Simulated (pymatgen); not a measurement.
# Diffraction lines of SrMoO₃

SrMoO₃ is cubic, space group Pm3̄m (No. 221). The X-ray powder pattern was calculated from the crystal structure from 2° to 25° for X-rays of 0.4959 Å (kinematic theory, neutral, spherical atoms, the atoms at rest). Lines under 1 % of the strongest are left out.

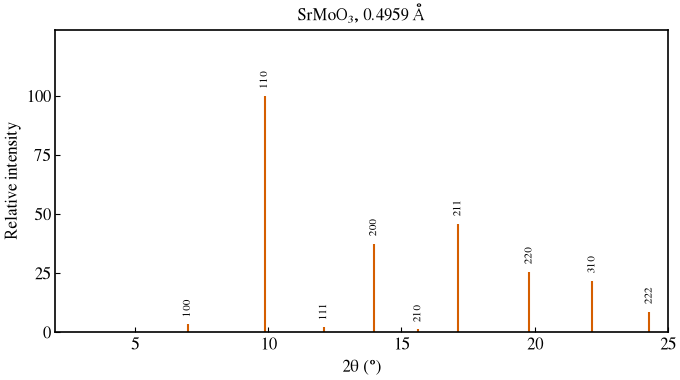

**Where would the line at 19.79° stand with Mo Kα radiation (0.71073 Å)?** The spacing stays at 1.443 Å, so sin θ = 0.71073 / (2 × 1.443) = 0.2463 and 2θ = 28.5°.

**What d belongs to the highest line, at 2θ = 9.86°?** d = λ / (2 sin θ) = 0.4959 / (2 × sin 4.930°) = 2.885 Å; the planes are (110).

**The line at 19.79° is (220). How long is the edge of the cubic cell?** a = d√8 = 1.443 × 2.828 = 4.08 Å.

Cost of the run (pymatgen, X-ray powder pattern, SrMoO3): 1.2 s of wall time on 1 thread of Arm Neoverse V2, shared host.
